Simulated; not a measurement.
# MoSe2 (P6_3/mmc): phonons and vibrational spectra, part 2 of 2

Wanted: phonon frequencies of MoSe2 (P6_3/mmc) and what follows from them.

DFT PBE, scalar-relativistic, plane waves, PAW; PAW set soft_1.

So far. Step 4 (Relaxing to small forces for the phonons): The largest force component left is 0.39 meV/Å and the pressure is 0.001 GPa, within the tolerances set. The cell now holds 24.07 Å³/atom. The relaxed cell has a = 3.320, c = 15.126 Å (conventional setting).

The database entry behind the starting cell has ideal inner coordinates that were not refined, so it need not match the best structure at ambient conditions.

## (5) Linear response at the zone centre

The zone centre is the only wavevector solved here; it holds the modes that light can see, as far as symmetry allows. No field response is asked.

The input, input.yaml:

```yaml
crystal:
  lattice:
    - [3.3204468077, 0.0, 0.0]
    - [-1.6602234039, 2.8755912874, 0.0]
    - [0.0, 0.0, 15.1263962717]
  atoms:
    - { symbol: Mo, position: [0.3333333333, 0.6666666667, 0.25] }
    - { symbol: Mo, position: [0.6666666667, 0.3333333333, 0.75] }
    - { symbol: Se, position: [0.3333333333, 0.6666666667, 0.6396807637] }
    - { symbol: Se, position: [0.6666666667, 0.3333333333, 0.1396807637] }
    - { symbol: Se, position: [0.3333333333, 0.6666666667, 0.8603192363] }
    - { symbol: Se, position: [0.6666666667, 0.3333333333, 0.3603192363] }
kpoints:
  mp_grid: { grid: [9, 9, 2] }
hamiltonian:
  xc: pbe
  pseudopotentials: { kind: paw, paw: { folder: soft_1 } }
scf:
  occupations: { method: fixed }
output:
  eigenvalues: true
phonons:
  method: dfpt
```

Launch:

```console
> dft run input.yaml --threads 4 --pin off --max-ram 15360MiB --backend cpu --events-out ev --progress --plain --runs-dir out
```

Numbers of over 12 decimals in the logs are rounded to 6 here.

Log:

```text
[...]
Crystal: 6 atoms, lattice volume = 144.431 Å³
Basis set: ecut = 420 eV, 2859 PW (Γ), exchange–correlation on 48×48×216 points (8 copies of the dense FFT grid, shifted against one another)
Bands: 56, of which v1, the nominal top of the filled ones, is band 46 counted from 1 (45 counted from 0)
Symmetry: 24 space group operations
k-points: 50 of 162 (irreducible under 2 space group operations, time reversal used)
[...]
SCF iter   1: F=—  HF=-31793.951439 eV  |F-HF|=—  |Δ(HF+E_count)|=         —  Δρ=3.83e-2  dr2=5.37e0  ethr=3.10e-3  ⟨swp⟩=5.0  Hψ=8740  notcnv=0  defer=341
[...]
SCF iter  14: F=-31792.575640 eV  HF=-31792.575640 eV  |F-HF|=1.09e-11  |Δ(HF+E_count)|=  4.00e-11  Δρ=4.43e-8  dr2=4.59e-12  ethr=1.00e-12  ⟨swp⟩=14.1  Hψ=14395  notcnv=0
SCF 1 converged in 14 iterations: F = -31792.575640 eV  dr2 = 4.59e-12
[...]
DFPT response loops at Γ: preconditioner auto → none (the input reference at scf.mixing.eps_inf says where Resta's filter doesn't serve); β = 0.50; Broyden in place of MSR1
SCF converged after 14 iterations
Free energy (F): -31792.575640 eV
[...]
Internal energy: -31792.575640 eV  (E = F + TS)
E sigma→0 (E₀):  -31792.575640 eV
Fermi energy:    8.973978 eV
[...]
--- Band table (eV; the first three rows and the last of 50) ---
  k-point 0: bands = [... 42 lower, 7.8037, 7.8037, 8.4952, 8.9438, 11.7765, 11.7765, 11.7837, 11.7837, ... 6 higher]
  k-point 1: bands = [... 42 lower, 7.8018, 7.8018, 8.7797, 8.7797, 11.7799, 11.7799, 11.7799, 11.7799, ... 6 higher]
  k-point 2: bands = [... 42 lower, 7.8681, 8.1837, 8.4809, 8.8108, 11.3078, 11.3592, 11.4360, 11.5127, ... 6 higher]
  k-point 49: bands = [... 42 lower, 7.5516, 7.5516, 8.3976, 8.3976, 10.7129, 10.7129, 11.1537, 11.1537, ... 6 higher]
--- Phonons (Γ-DFPT): 4 representative perturbations + reference, on 50 of 162 k-points (Σ response iterations 14) ---
  k mesh reduced under 2 symmetry operations, with k and −k counted as one. Each operation leaves every solved perturbation unchanged. A smaller set is not used because it would not reduce the number of displacements times k-points to solve
  ASR residual: 4.266e-5 → 0.000e0 eV/Å²; symmetrization residual: 3.292e-5 eV/Å²
  ASR residual per site (eV/Å²): 1.22e-5 1.22e-5 4.27e-5 4.27e-5 4.27e-5 4.27e-5
  Γ frequencies (cm⁻¹): 0.00 0.00 0.00 5.08 5.08 7.64 162.17 162.17 162.22 162.22 234.78 234.81 277.04 277.04 277.07 277.07 342.38 343.17
  non-analytic LO–TO correction: not included (Born effective charges unavailable; polar crystals: no LO–TO splitting at Γ)
```

The job ended after 50 s (4 threads of Arm Neoverse V2, shared host; peak memory 1.5 GiB).

Reading the cycles: dr2 is the Hartree energy of the density residual (eV), the measure of convergence; HF is the Harris–Foulkes estimate of the energy, which meets the free energy F at convergence.

Numbers from this step:

- sum-rule residual before enforcement: 4.27e-5 eV/Å²
- point group: 6/mmm
- highest optical mode at the zone centre (no LO-TO term): 343.2 cm⁻¹
- lowest optical zone-centre mode: 5.08 cm⁻¹

Without the LO-TO term. Patterns of degenerate modes are one choice out of their space. The modes at Γ (shares of kinetic energy by element, %):

```tsv
mode	frequency (cm⁻¹)	symmetry	Mo %	Se %
1	0.0	acoustic	38	62
2	0.0	acoustic	38	62
3	0.0	acoustic	38	62
4	5.1	E2g	38	62
5	5.1	E2g	38	62
6	7.6	B1g	38	62
7	162.2	not assigned	0	100
8	162.2	not assigned	0	100
9	162.2	not assigned	0	100
10	162.2	not assigned	0	100
11	234.8	not assigned	0	100
12	234.8	not assigned	0	100
13	277.0	E1u	62	38
14	277.0	E1u	62	38
15	277.1	E2g	62	38
16	277.1	E2g	62	38
17	342.4	A2u	62	38
18	343.2	B1g	62	38
```

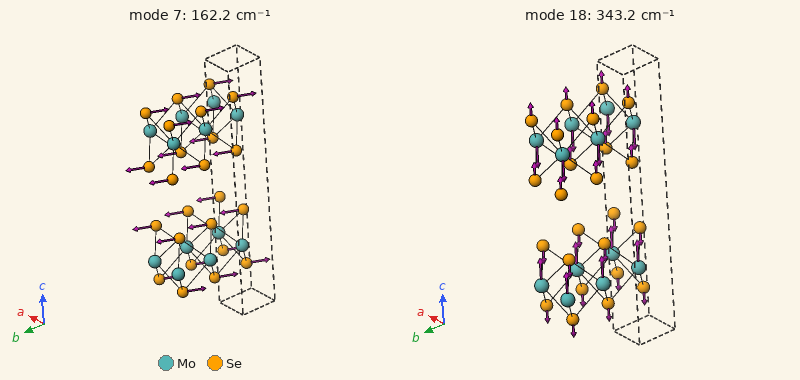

Displacement patterns of modes 7 and 18 at Γ; arrows are exaggerated. 2×3×1 cells are drawn.

Before it was imposed, the acoustic sum rule was missed by 4.3e-5 eV/Å². Small misses are needed for a sound result but don't prove that mesh and cutoff are converged. The lowest optical mode is real, 5.1 cm⁻¹.

## (6) Results

```json
{"space group after relaxation (within 0.01 Å)": "P6_3/mmc", "volume per atom": "24.1 Å³", "gap on the k-mesh": "1.43 eV", "highest optical mode at the zone centre (no LO-TO term)": "343 cm⁻¹", "lowest optical zone-centre mode": "5.1 cm⁻¹", "imaginary modes at Γ (the only wavevector solved)": "none"}
```

**Reading.** The structure is stable against zone-centre distortions, since no mode there is imaginary; other wavevectors were not solved, so zone-boundary instabilities are untested. Without the field, the optical modes at Γ span 5 to 343 cm⁻¹. No dispersion was computed. An optical mode within 15 cm⁻¹ of zero is at the mercy of small errors in the force constants, and even its sign is uncertain. These are harmonic frequencies at zero temperature: anharmonic shifts, linewidths and thermal expansion are left out.

Computed beside measured:

| quantity | measured | PBE, PAW; PAW set soft_1 |
| --- | --- | --- |
| lattice constant a (Å) | 3.289 | 3.320 (+1.0 %) |
| lattice constant c (Å) | 12.96 | 15.126 (+16.7 %) |
| band gap (least gap) (eV) | 1.16 | 1.43 (+0.27 eV) |
| Raman mode, E2g(1) (cm⁻¹) | 286.1 | 277 (-3.2 %) |

Measured values from pmc:4941414 (2016), arxiv:2208.02505 (2022) and arxiv:1412.5728 (2014).

Verdict: The lattice constant a is off by +1.0 %: fair agreement. The lattice constant c is off by +16.7 %: a clear miss. The band gap is off by +0.27 eV: fair agreement. An optical gap can lie under the band gap by the exciton's binding. Zero-point and thermal motion shift the measured gap. The Raman mode is off by -3.2 %: fair agreement. The grades are ours: good and fair within 0.7 and 1.5 % for the lattice constant a, 0.8 and 2 % for the lattice constant c and 3 and 7 % for the Raman mode. 1 further measured lines are left out: they lack a usable label, or no computed mode of their label or degeneracy could be paired (by label, or within 15 % without labels). For lattice constants and Raman mode the calculation has a static lattice, without zero-point motion or thermal expansion (measured at up to 300 K). As a rule both would widen the computed cell, so the excess over experiment is if anything larger than shown.

[Logs are printed without paths, hosts, clocks, repeated set-up lines and the standing remarks that a program may print on its own settings, such as how far it seeks lower states.]

[Hosts, paths, dates, database ids (printed as entryN), source tags and the programs' standing remarks are cut or masked in the printed files.]
